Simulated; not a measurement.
# Electron bands of ZrSnTe

A slab with the composition ZrSnTe, 15.3 Å thick, with a = 4.097 Å in the plane. These bands were calculated with the LDA functional and spin–orbit coupling (a plane-wave cutoff of 420 eV and 10 × 10 × 1 k-points). Zero is the Fermi level.

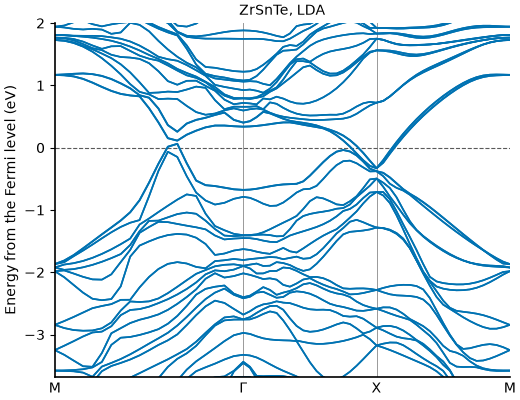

There is no gap: three bands pass through the Fermi level on the path, each holding both spins. The lowest of them runs from −1.87 eV at M to 0.06 eV between Γ and M (about 35 % of the way from Γ). Another, higher up, runs from −0.33 eV at X to 1.17 eV at M.

Cost of the run (SCF and bands, LDA, spin-orbit, ZrSnTe, 12 atoms, k-mesh 10×10×1, cutoff 420 eV): 14 min of wall time on 4 threads of Intel Xeon Platinum 8375C at 2.90GHz (Ice Lake), shared host.
